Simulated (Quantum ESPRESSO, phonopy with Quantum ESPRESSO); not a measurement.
# BeS (F-43m): phonons against volume, part 6 of 8

Wanted: mode Grüneisen parameters of BeS and a free-energy fit over volumes.

Measurements to reproduce:
- heat capacity C_P per formula unit 34.2 J/mol/K and bulk modulus 105 GPa near room temperature (given in “High-Throughput Prediction of Finite-Temperature Properties using the Quasi-Harmonic Approximation”, 2016, arXiv:1603.06924)

Quantum ESPRESSO 7.5; DFT PBE, scalar-relativistic, plane waves, GBRV ultrasoft pseudopotentials.

So far. Step 5 (Born charges and dielectric tensor): The Born charges sum to zero within 0.0025 e; the rest is removed before use. Acoustic frequencies in this log differ from zero by the error of the sum rule, which ph.x does not impose. Step 7 (Forces on a displaced cell): At this level the gap is 3.13 eV on the k-mesh of the self-consistent run, which can miss the band edges.

The database entry behind the starting cell differs from later determinations by our own check (0.1 to 0.3 % short, probably kX units), so it need not match the best structure at ambient conditions.

### Step 8. Phonons, V/V0 1

This step: DFT PBE, scalar-relativistic, plane waves, GBRV ultrasoft pseudopotentials (phonopy with Quantum ESPRESSO 4.10.0 / 7.5).

It took 98 s on 4 threads of Arm Neoverse V1, shared host.

Numbers from this step:

| Property | Result |
| --- | --- |
| point group | -43m |
| highest frequency | 658.2 cm⁻¹ |
| Debye temperature from the second moment | 808 K |
| lowest frequency on the path | 0 cm⁻¹ |
| zero-point energy | 0.1486 eV/cell |
| Γ frequencies | 0, 0, 0, 558.7, 558.7, 558.7 cm⁻¹ (negative: imaginary) |

Phonopy, LO-TO term from ph.x's tensors. Phonon branches along the path, in cm⁻¹:

| point | branch 1 | branch 2 | branch 3 | branch 4 | branch 5 | branch 6 |
| --- | --- | --- | --- | --- | --- | --- |
| Γ | 0 | 0 | 0 | 559 | 559 | 658 |
| X | 233 | 233 | 368 | 500 | 500 | 650 |
| U | 216 | 290 | 343 | 513 | 528 | 609 |
| jump to K | 216 | 290 | 343 | 513 | 528 | 609 |
| Γ | 0 | 0 | 0 | 559 | 559 | 658 |
| L | 164 | 164 | 368 | 538 | 538 | 604 |
| W | 264 | 269 | 336 | 506 | 561 | 582 |
| X | 233 | 233 | 368 | 500 | 500 | 650 |

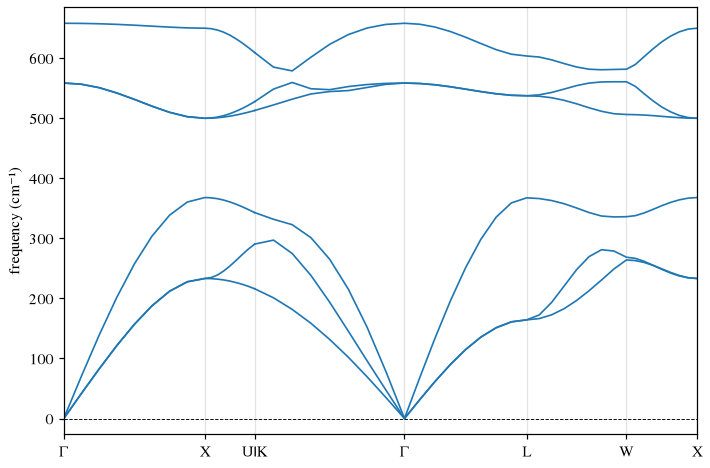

Phonon branches along the path.

Harmonic. Thermo, by row:

```
T (K)  F_vib (meV/atom)  S (J/mol-atom/K)  C_V (J/mol-atom/K)
    0             74.28                 0                   0
   50             74.23             0.435               1.345
  100             73.49             2.662               5.683
  150             71.32             5.782               9.914
  200             67.46             9.142               13.48
  250             61.86             12.46               16.19
  300             54.58             15.59               18.17
  350             45.73             18.51               19.61
  400             35.43              21.2               20.65
  450              23.8             23.68               21.44
  500             10.93             25.97               22.03
  550             -3.09             28.09               22.49
  600            -18.16             30.06               22.85
  650            -34.22             31.91               23.14
  700            -51.21             33.63               23.37
  750            -69.06             35.25               23.57
  800            -87.73             36.77               23.73
  850            -107.2             38.22               23.86
  900            -127.3             39.58               23.97
  950            -148.2             40.88               24.07
 1000            -169.7             42.12               24.15
```

The modes has structure finer than the step of the table below, so its rows give means over 25 cm⁻¹, whole bins alone (the curve runs from -10 to 688 cm⁻¹). Peaks (cm⁻¹: height): Be 543.0: 0.0434, 600.0: 0.0149; S 218.2: 0.0137, 341.1: 0.0226, 543.0: 0.00946.

Phonopy on the run's constants, 21x21x21 mesh, Gaussian sigma 5.0 cm⁻¹. Table of modes by wavenumber; means over each step; values in 1/cm⁻¹/cell:

| wavenumber (cm⁻¹) | Be | S |
| --- | --- | --- |
| 25 | 3.4e-5 | 1.2e-4 |
| 50 | 1.4e-4 | 4.9e-4 |
| 75 | 3.0e-4 | 0.00108 |
| 100 | 5.7e-4 | 0.00212 |
| 125 | 9.9e-4 | 0.00376 |
| 150 | 0.00175 | 0.00687 |
| 175 | 0.00286 | 0.0116 |
| 200 | 0.00298 | 0.0127 |
| 225 | 0.00282 | 0.0129 |
| 250 | 0.00179 | 0.00985 |
| 275 | 0.00137 | 0.00913 |
| 300 | 6.2e-4 | 0.00506 |
| 325 | 6.0e-4 | 0.0109 |
| 350 | 3.6e-4 | 0.0150 |
| 375 | 9.5e-6 | 0.00121 |
| 400 | 0 | 0 |
| 425 | 0 | 0 |
| 450 | 0 | 0 |
| 475 | 6.6e-6 | 1.3e-6 |
| 500 | 0.00762 | 0.00190 |
| 525 | 0.0273 | 0.00631 |
| 550 | 0.0297 | 0.00596 |
| 575 | 0.00561 | 4.3e-4 |
| 600 | 0.0139 | 6.9e-4 |
| 625 | 0.0114 | 9.4e-4 |
| 650 | 0.00706 | 9.3e-4 |
| 675 | 1.1e-4 | 2.6e-5 |

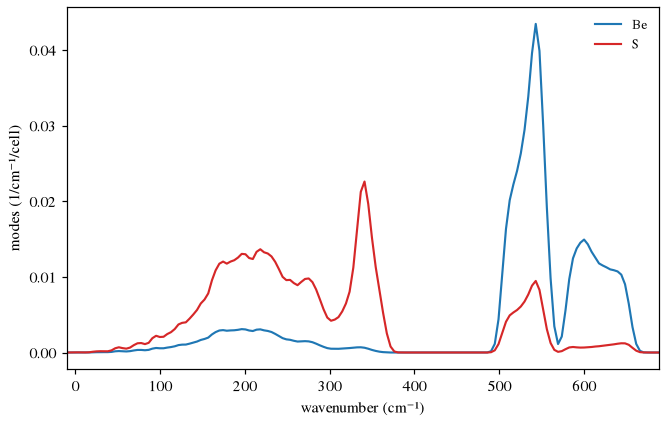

Modes against wavenumber.

No LO-TO term. Modes at Γ, with each element's share of the kinetic energy:

| mode | frequency (cm⁻¹) | symmetry | Be % | S % |
| --- | --- | --- | --- | --- |
| 1 | 0.0 | T2 | 22 | 78 |
| 2 | 0.0 | T2 | 22 | 78 |
| 3 | 0.0 | T2 | 22 | 78 |
| 4 | 558.7 | T2 | 78 | 22 |
| 5 | 558.7 | T2 | 78 | 22 |
| 6 | 558.7 | T2 | 78 | 22 |

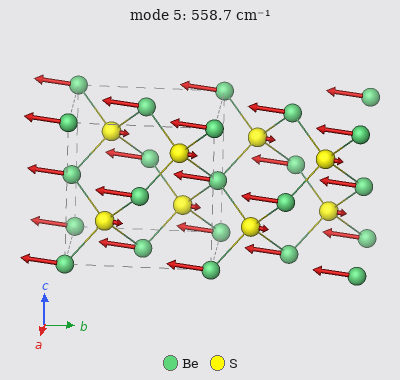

Displacement patterns of mode 5 at Γ; arrows are exaggerated. Bonds to atoms that aren't drawn are left out. 1×2×1 conventional cells are drawn. Some periodic images of atoms are drawn too.

No mode is imaginary beyond numerical noise along the path.

The time given is that of the 2 pw.x runs on displaced cells behind this step.

### Step 9. Ground state at this cell, V/V0 1.015

A tight ground state at this cell gives the energy of this member; its pressure is the stress at this cutoff, which can carry an offset from the finite basis.

This step: DFT PBE, scalar-relativistic, plane waves, GBRV ultrasoft pseudopotentials (Quantum ESPRESSO 7.5).

System of this step: BeS. The structure is cubic, space group F-43m (No. 216). Conventional cell: a = 4.901 Å, b = 4.901 Å, c = 4.901 Å, α = 90.00°, β = 90.00°, γ = 90.00°. Nearest to Be lie 4 S at 2.12 Å. S has 4 Be at 2.12 Å nearest. Farther neighbours and most contacts between anions are not listed.

Contents of scf.in:

```
 &control
    calculation='scf',
    prefix='x',
    outdir='./tmp',
    pseudo_dir='./pseudo',
    tprnfor=.true.,
    tstress=.true.,
 /
 &system
    ibrav=0,
    nat=2,
    ntyp=2,
    ecutwfc=45.0,
    ecutrho=270.0,
    occupations='fixed',
    nbnd=7,
 /
 &electrons
    conv_thr=1.0d-12,
    mixing_beta=0.7,
    electron_maxstep=100,
 /
ATOMIC_SPECIES
 Be      9.0122  Be.upf
 S      32.0600  S.upf
CELL_PARAMETERS angstrom
     0.000000000    2.450679166    2.450679166
     2.450679166    0.000000000    2.450679166
     2.450679166    2.450679166    0.000000000
ATOMIC_POSITIONS crystal
 Be     0.000000000   0.000000000   0.000000000
 S      0.250000000   0.250000000   0.250000000
K_POINTS automatic
 8 8 8 0 0 0
```

Launch:

```
OMP_NUM_THREADS=1 mpirun -n 4 pw.x -nk 4 -in scf.in > scf.out
```

The program printed:

```text
[banner, memory and clock lines left out]
Program PWSCF v.7.5

     Message from routine setup:
     using ibrav=0 with symmetry is DISCOURAGED, use correct ibrav instead

     G-vector sticks info

     bravais-lattice index     =            0
     lattice parameter (alat)  =       6.5494  a.u.
     unit-cell volume          =     198.6488 (a.u.)^3
     number of atoms/cell      =            2
     number of atomic types    =            2
     number of electrons       =        10.00
[...]
atom    2 type  2   force =     0.00000000   -0.00000000   -0.00000000

     Total force =     0.000000     Total SCF correction =     0.000000

     Computing stress (Cartesian axis) and pressure

          total   stress  (Ry/bohr**3)                   (kbar)     P=      -13.41
  -0.00009113   0.00000000   0.00000000          -13.41        0.00        0.00
  -0.00000000  -0.00009113   0.00000000           -0.00      -13.41        0.00
  -0.00000000   0.00000000  -0.00009113           -0.00        0.00      -13.41

     XML data file, charge density, pseudopotentials, collected wavefunctions
[key lines of the parts left out:]
!    total energy              =     -52.50193018 Ry
convergence has been achieved in  11 iterations
```

It took 3.1 s on 4 MPI ranks; 12 s of CPU time.

At this level the gap is 3.18 eV on the k-mesh of the self-consistent run, which can miss the band edges.

### Step 10. Born charges and dielectric tensor

In a polar crystal the Born charges and ε∞ give the long-range dipole term that a finite supercell misses. They are those of this k-mesh and were not tested on a denser one; where the gap is small they converge slowly, and the LO modes with them.

Contents of ph.in:

```
phonons
 &inputph
    prefix='x',
    outdir='./tmp',
    fildyn='x.dyn',
    tr2_ph=1.0d-18,
    epsil=.true.,
 /
0.000000000 0.000000000 0.000000000
```

scf.in is that of step 9.

Launch:

```
OMP_NUM_THREADS=1 mpirun -n 4 ph.x -nk 4 -in ph.in > ph.out
```

The program printed:

```text
[banner, memory and clock lines left out]
Program PHONON v.7.5

     ./tmp/x.save/

     IMPORTANT: XC functional enforced from input :
     Exchange-correlation= PBE
                           (   1   4   3   4   0   0   0)
     Any further DFT definition will be discarded
     Please, verify this is what you really want

     G-vector sticks info

     Reading collected, re-writing distributed wavefunctions in ./tmp/

     Number and degeneracy of irreps per q-point
       N         xq(1)         xq(2)         xq(3)   N irreps
[...]
freq (    1) =      -0.601970 [THz] =     -20.079559 [cm-1]
     freq (    2) =      -0.601970 [THz] =     -20.079559 [cm-1]
     freq (    3) =      -0.601970 [THz] =     -20.079559 [cm-1]
     freq (    4) =      16.353557 [THz] =     545.495953 [cm-1]
     freq (    5) =      16.353557 [THz] =     545.495953 [cm-1]
     freq (    6) =      16.353557 [THz] =     545.495953 [cm-1]
 **************************************************************************

     Mode symmetry, T_d (-43m)  point group:

     freq (   1-   3) =        -20.1  [cm-1]   --> T_2  G_15 P_4   I+R
     freq (   4-   6) =        545.5  [cm-1]   --> T_2  G_15 P_4   I+R
```

Wall time 36 s (4 MPI ranks).

The Born charges sum to zero within 0.0028 e; the rest is removed before use. Acoustic frequencies in this log differ from zero by the error of the sum rule, which ph.x does not impose.

### Step 11. Forces on a displaced cell

One atom (for the harmonic constants) or a pair of atoms (for the cubic ones) is moved by a few hundredths of an ångström; the forces on all atoms give a column of force constants. The threshold is tight because the forces are small.

System of this step: BeS. It takes space group Cm (No. 8, monoclinic). The conventional cell has a = 12.006 Å, b = 6.932 Å, c = 6.932 Å, α = 90.00°, β = 125.26°, γ = 90.00°. Nearest to Be lie 4 S at 2.11 to 2.14 Å. Be has 4 S at 2.12 Å nearest. Nearest to Be lie 4 S at 2.12 Å. Be has 4 S at 2.12 Å nearest. Farther neighbours and most contacts between anions are not listed.

Contents of disp-00001.in:

```
 &control
    calculation='scf',
    prefix='x',
    outdir='./tmp',
    pseudo_dir='./pseudo',
    tprnfor=.true.,
    disk_io='none',
 /
 &system
    ibrav=0,
    nat=16,
    ntyp=2,
    ecutwfc=45.0,
    ecutrho=270.0,
    occupations='fixed',
    nbnd=42,
 /
 &electrons
    conv_thr=1.0d-11,
    mixing_beta=0.7,
    electron_maxstep=100,
 /
ATOMIC_SPECIES
 Be      9.0122  Be.upf
 S      32.0600  S.upf
CELL_PARAMETERS angstrom
     0.000000000    4.901358332    4.901358332
     4.901358332    0.000000000    4.901358332
     4.901358332    4.901358332    0.000000000
ATOMIC_POSITIONS crystal
 Be     0.002885350   0.000000000   0.000000000
 Be     0.500000000   0.000000000   0.000000000
 Be     0.000000000   0.500000000   0.000000000
 Be     0.500000000   0.500000000   0.000000000
 Be     0.000000000   0.000000000   0.500000000
 Be     0.500000000   0.000000000   0.500000000
 Be     0.000000000   0.500000000   0.500000000
 Be     0.500000000   0.500000000   0.500000000
 S      0.125000000   0.125000000   0.125000000
 S      0.625000000   0.125000000   0.125000000
 S      0.125000000   0.625000000   0.125000000
 S      0.625000000   0.625000000   0.125000000
 S      0.125000000   0.125000000   0.625000000
 S      0.625000000   0.125000000   0.625000000
 S      0.125000000   0.625000000   0.625000000
 S      0.625000000   0.625000000   0.625000000
K_POINTS automatic
 3 3 3 0 0 0
```

Launch:

```
OMP_NUM_THREADS=1 mpirun -n 2 pw.x -nk 2 -in disp-00001.in > disp-00001.out
```

The program printed:

```text
[banner, memory and clock lines left out]
Program PWSCF v.7.5

     Message from routine setup:
     using ibrav=0 with symmetry is DISCOURAGED, use correct ibrav instead

     G-vector sticks info

     bravais-lattice index     =            0
     lattice parameter (alat)  =      13.0988  a.u.
     unit-cell volume          =    1589.1905 (a.u.)^3
     number of atoms/cell      =           16
     number of atomic types    =            2
     number of electrons       =        80.00
[...]
atom    1 type  1   force =    -0.00020553   -0.00482352   -0.00482352
     atom    2 type  1   force =     0.00000406    0.00078880    0.00078880
     atom    3 type  1   force =     0.00038346   -0.00055266    0.00040781
[...]
atom   15 type  2   force =    -0.00001373   -0.00000664   -0.00000664
     atom   16 type  2   force =     0.00001408   -0.00000630   -0.00000630

     Total force =     0.008092     Total SCF correction =     0.000002
     Message from routine punch:
     Nothing written, as per user request (disk_io='none')
[key lines of the parts left out:]
!    total energy              =    -420.01386529 Ry
convergence has been achieved in  14 iterations
```

Wall time 97 s (2 MPI ranks); 3.2 min of CPU time.

### Step 12. Lattice dynamics at this volume, V/V0 1.015

This step: DFT PBE, scalar-relativistic, plane waves, GBRV ultrasoft pseudopotentials (phonopy with Quantum ESPRESSO 4.10.0 / 7.5).

It took 98 s on 4 threads.

Phonopy, LO-TO term from ph.x's tensors. Phonon branches along the path, in cm⁻¹:

| point | branch 1 | branch 2 | branch 3 | branch 4 | branch 5 | branch 6 |
| --- | --- | --- | --- | --- | --- | --- |
| Γ | 0 | 0 | 0 | 546 | 546 | 649 |
| X | 234 | 234 | 362 | 485 | 485 | 641 |
| U | 217 | 290 | 337 | 499 | 515 | 599 |
| jump to K | 217 | 290 | 337 | 499 | 515 | 599 |
| Γ | 0 | 0 | 0 | 546 | 546 | 649 |
| L | 165 | 165 | 362 | 524 | 524 | 594 |
| W | 263 | 268 | 330 | 492 | 550 | 569 |
| X | 234 | 234 | 362 | 485 | 485 | 641 |

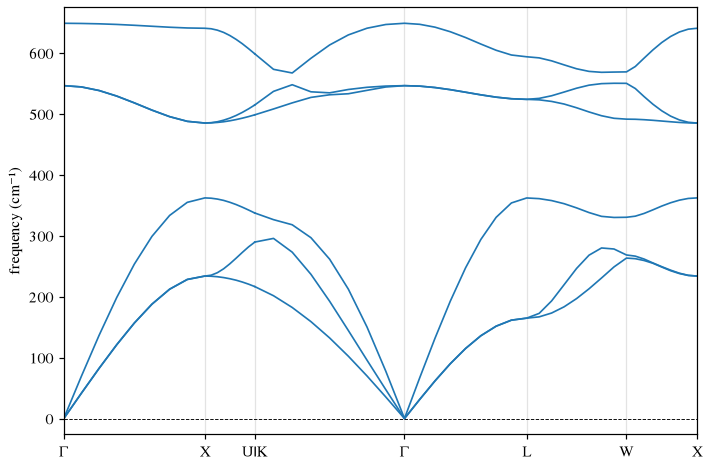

Phonon branches along the path.

No mode is imaginary beyond numerical noise along the path. The highest zone-centre mode (no LO–TO term) moved by -2.2 % for a volume change of +1.5 %.

The time given is that of the 2 pw.x runs on displaced cells behind this step.

### Step 13. Self-consistent run, V/V0 0.985

A tight ground state at this cell gives the energy of this member; its pressure is the stress at this cutoff, which can carry an offset from the finite basis.

This step: DFT PBE, scalar-relativistic, plane waves, GBRV ultrasoft pseudopotentials (Quantum ESPRESSO 7.5).

System of this step: BeS. It takes space group F-43m (No. 216, cubic). Conventional cell: a = 4.853 Å, b = 4.853 Å, c = 4.853 Å, α = 90.00°, β = 90.00°, γ = 90.00°. Nearest to Be lie 4 S at 2.10 Å. Nearest to S lie 4 Be at 2.10 Å. Farther neighbours and most contacts between anions are not listed.

scf.in: that of step 10 with these lines changed.

```diff
@@ -26,5 +26,5 @@
 CELL_PARAMETERS angstrom
-     0.000000000    2.450679166    2.450679166
-     2.450679166    0.000000000    2.450679166
-     2.450679166    2.450679166    0.000000000
+     0.000000000    2.426292681    2.426292681
+     2.426292681    0.000000000    2.426292681
+     2.426292681    2.426292681    0.000000000
 ATOMIC_POSITIONS crystal
```

Launch:

```
OMP_NUM_THREADS=1 mpirun -n 4 pw.x -nk 4 -in scf.in > scf.out
```

The program printed:

```text
[banner, memory and clock lines left out]
Program PWSCF v.7.5

     Message from routine setup:
     using ibrav=0 with symmetry is DISCOURAGED, use correct ibrav instead

     G-vector sticks info

     bravais-lattice index     =            0
     lattice parameter (alat)  =       6.4842  a.u.
     unit-cell volume          =     192.7774 (a.u.)^3
     number of atoms/cell      =            2
     number of atomic types    =            2
     number of electrons       =        10.00
[...]
atom    2 type  2   force =     0.00000000   -0.00000000   -0.00000000

     Total force =     0.000000     Total SCF correction =     0.000000

     Computing stress (Cartesian axis) and pressure

          total   stress  (Ry/bohr**3)                   (kbar)     P=       14.53
   0.00009877   0.00000000   0.00000000           14.53        0.00        0.00
   0.00000000   0.00009877  -0.00000000            0.00       14.53       -0.00
   0.00000000  -0.00000000   0.00009877            0.00       -0.00       14.53

     XML data file, charge density, pseudopotentials, collected wavefunctions
[key lines of the parts left out:]
!    total energy              =     -52.50191110 Ry
convergence has been achieved in  12 iterations
```

The job ended after 3.1 s (4 MPI ranks; 12 s of CPU time).

The run ends at a pressure of 1.45 GPa.

### Step 14. Zone-centre response

In a polar crystal the Born charges and ε∞ give the long-range dipole term that a finite supercell misses. They are those of this k-mesh and were not tested on a denser one; where the gap is small they converge slowly, and the LO modes with them.

ph.in is that of step 10.

scf.in is that of step 13.

Launch:

```
OMP_NUM_THREADS=1 mpirun -n 4 ph.x -nk 4 -in ph.in > ph.out
```

The program printed:

```text
[banner, memory and clock lines left out]
Program PHONON v.7.5

     ./tmp/x.save/

     IMPORTANT: XC functional enforced from input :
     Exchange-correlation= PBE
                           (   1   4   3   4   0   0   0)
     Any further DFT definition will be discarded
     Please, verify this is what you really want

     G-vector sticks info

     Reading collected, re-writing distributed wavefunctions in ./tmp/

     Number and degeneracy of irreps per q-point
       N         xq(1)         xq(2)         xq(3)   N irreps
[...]
freq (    1) =      -0.508165 [THz] =     -16.950573 [cm-1]
     freq (    2) =      -0.508165 [THz] =     -16.950573 [cm-1]
     freq (    3) =      -0.508165 [THz] =     -16.950573 [cm-1]
     freq (    4) =      17.099019 [THz] =     570.361882 [cm-1]
     freq (    5) =      17.099019 [THz] =     570.361882 [cm-1]
     freq (    6) =      17.099019 [THz] =     570.361882 [cm-1]
 **************************************************************************

     Mode symmetry, T_d (-43m)  point group:

     freq (   1-   3) =        -17.0  [cm-1]   --> T_2  G_15 P_4   I+R
     freq (   4-   6) =        570.4  [cm-1]   --> T_2  G_15 P_4   I+R
```

Elapsed: 35 s, on 4 MPI ranks.

The Born charges sum to zero within 0.0023 e; the rest is removed before use. Acoustic frequencies in this log differ from zero by the error of the sum rule, which ph.x does not impose.

### Step 15. Forces on a displaced cell

One atom (for the harmonic constants) or a pair of atoms (for the cubic ones) is moved by a few hundredths of an ångström; the forces on all atoms give a column of force constants. The threshold is tight because the forces are small.

System of this step: BeS. Symmetry: Cm, No. 8, monoclinic system. Conventional cell: a = 11.886 Å, b = 6.863 Å, c = 6.863 Å, α = 90.00°, β = 125.26°, γ = 90.00°. Nearest to Be lie 4 S at 2.08 to 2.12 Å. Nearest to Be lie 4 S at 2.10 Å. Be has 4 S at 2.10 Å nearest. Nearest to Be lie 4 S at 2.10 Å. Farther neighbours and most contacts between anions are not listed.

disp-00001.in: that of step 11 with these lines changed.

```diff
@@ -26,7 +26,7 @@
 CELL_PARAMETERS angstrom
-     0.000000000    4.901358332    4.901358332
-     4.901358332    0.000000000    4.901358332
-     4.901358332    4.901358332    0.000000000
+     0.000000000    4.852585361    4.852585361
+     4.852585361    0.000000000    4.852585361
+     4.852585361    4.852585361    0.000000000
 ATOMIC_POSITIONS crystal
- Be     0.002885350   0.000000000   0.000000000
+ Be     0.002914351   0.000000000   0.000000000
  Be     0.500000000   0.000000000   0.000000000
```

Launch:

```
OMP_NUM_THREADS=1 mpirun -n 2 pw.x -nk 2 -in disp-00001.in > disp-00001.out
```

The program printed:

```text
[banner, memory and clock lines left out]
Program PWSCF v.7.5

     Message from routine setup:
     using ibrav=0 with symmetry is DISCOURAGED, use correct ibrav instead

     G-vector sticks info

     bravais-lattice index     =            0
     lattice parameter (alat)  =      12.9684  a.u.
     unit-cell volume          =    1542.2194 (a.u.)^3
     number of atoms/cell      =           16
     number of atomic types    =            2
     number of electrons       =        80.00
[...]
atom    1 type  1   force =    -0.00022953   -0.00524086   -0.00524086
     atom    2 type  1   force =     0.00000417    0.00079877    0.00079877
     atom    3 type  1   force =     0.00038684   -0.00055487    0.00041464
[...]
atom   15 type  2   force =    -0.00001403   -0.00000723   -0.00000723
     atom   16 type  2   force =     0.00001469   -0.00000709   -0.00000709

     Total force =     0.008842     Total SCF correction =     0.000000
     Message from routine punch:
     Nothing written, as per user request (disk_io='none')
[key lines of the parts left out:]
!    total energy              =    -420.01358507 Ry
convergence has been achieved in  14 iterations
```

Elapsed: 96 s, on 2 MPI ranks.

### Step 16. Phonons, V/V0 0.985

This step: DFT PBE, scalar-relativistic, plane waves, GBRV ultrasoft pseudopotentials (phonopy with Quantum ESPRESSO 4.10.0 / 7.5).

Wall time 96 s (4 threads).

No mode is imaginary beyond numerical noise along the path. The highest zone-centre mode (no LO–TO term) moved by +2.2 % for a volume change of -1.5 %.

The time given is that of the 2 pw.x runs on displaced cells behind this step.

[end of part 6 of 8]

[Logs are printed without paths, hosts, clocks, repeated set-up lines and the standing remarks that a program may print on its own settings, such as how far it seeks lower states.]

[Hosts, paths, dates, database ids (printed as entryN), source tags and the programs' standing remarks are cut or masked in the printed files.]

[A step with changed settings may run another functional than the one named; its input shows which.]

[Of the runs on displaced cells, only some may be shown.]
